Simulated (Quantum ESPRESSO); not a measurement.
# KF: how the functional changes the phonons

Carobbiite (KF), cubic, space group Fm3̄m (No. 225). Each set was computed in Quantum ESPRESSO at the lattice constants that its functional gives at zero pressure. Both runs share their settings: phonons by linear response on a 4 × 4 × 4 mesh of wavevectors (a plane-wave cutoff of 1252 eV and 8 × 8 × 8 k-points).

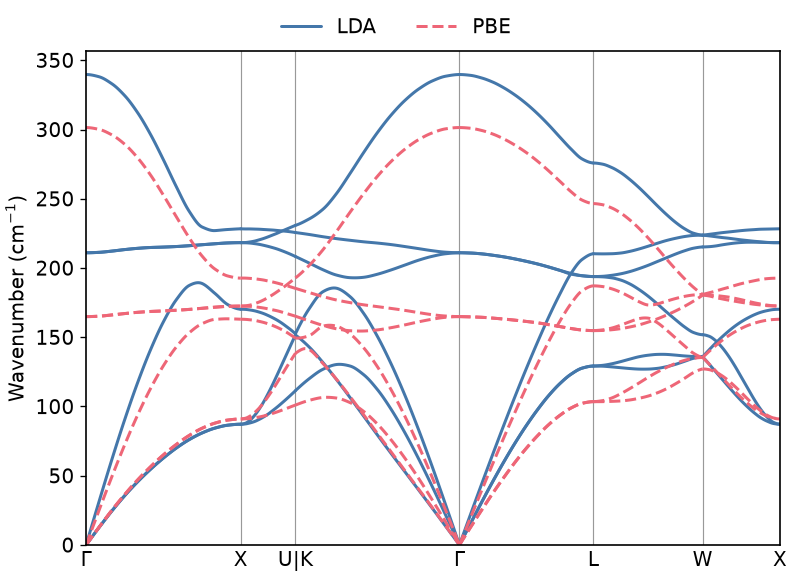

```
functional  lattice constants  highest frequency on the path
       LDA        a = 5.158 Å                       340 cm⁻¹
       PBE        a = 5.416 Å                       301 cm⁻¹
```

LDA has the smaller cell and the higher top frequency, PBE the larger cell and the lower: 15.8 % more volume goes with a top frequency 11.3 % lower. At X the lowest branch lies at 87.2 cm⁻¹ (LDA) and 91.0 cm⁻¹ (PBE).

Measured cost of this study's runs, whether or not they are used above (KF, 2 atoms, k-mesh 8×8×8, cutoff 92 Ry), on shared hosts:

| program | run | level | q-mesh | hardware | wall time |
| --- | --- | --- | --- | --- | --- |
| Quantum ESPRESSO's pw.x | SCF | LDA | – | 4 MPI ranks of Arm Neoverse V2 | 6.4 s |
| Quantum ESPRESSO's ph.x | phonons by linear response | LDA | 4×4×4 | 4 MPI ranks of Arm Neoverse V2 | 36 min |
| Quantum ESPRESSO's matdyn.x | phonon dispersion | LDA | 4×4×4 | 1 thread of Arm Neoverse V2 | 0.52 s |
| Quantum ESPRESSO's pw.x | SCF | PBE | – | 4 MPI ranks of Arm Neoverse V2 | 6.6 s |
| Quantum ESPRESSO's ph.x | phonons by linear response | PBE | 4×4×4 | 4 MPI ranks of Arm Neoverse V2 | 41 min |
| Quantum ESPRESSO's matdyn.x | phonon dispersion | PBE | 4×4×4 | 1 thread of Arm Neoverse V2 | 0.51 s |

Each time is that of one step. Some steps read the files of earlier runs, which need not all be listed here.

[This study's Quantum ESPRESSO runs used version 7.5.]
